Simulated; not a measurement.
# Relaxation around Mo on the B site in BP

Mo on the B site in BP, a crystal with space group F4̄3m: charge state +1, in a supercell of 54 atoms whose total spin moment was set to 2 μB. The atoms were relaxed with r²SCAN.

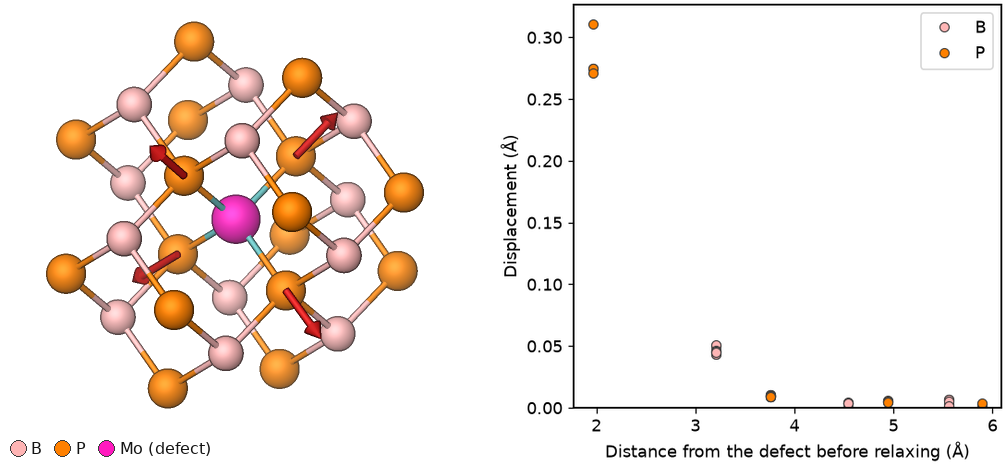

Left: the surroundings of the defect before relaxing, with arrows 5 times as long as the displacements. Right: how far each other atom moves.

The nearest neighbours of the Mo atom are four P. Their distance from it grows from 1.96 to 2.25 Å on average. The largest displacement of another atom is 0.31 Å; beyond 4.8 Å, half the shortest distance between a defect and its periodic image, no atom moves by more than 0.01 Å.

Run time: 6.1 min on 4 threads of Arm Neoverse V1, shared host (relaxation of atoms, r2SCAN, spin-polarised, B26MoP27, 54 atoms, charge +1, k-mesh 2×2×2, cutoff 500 eV).
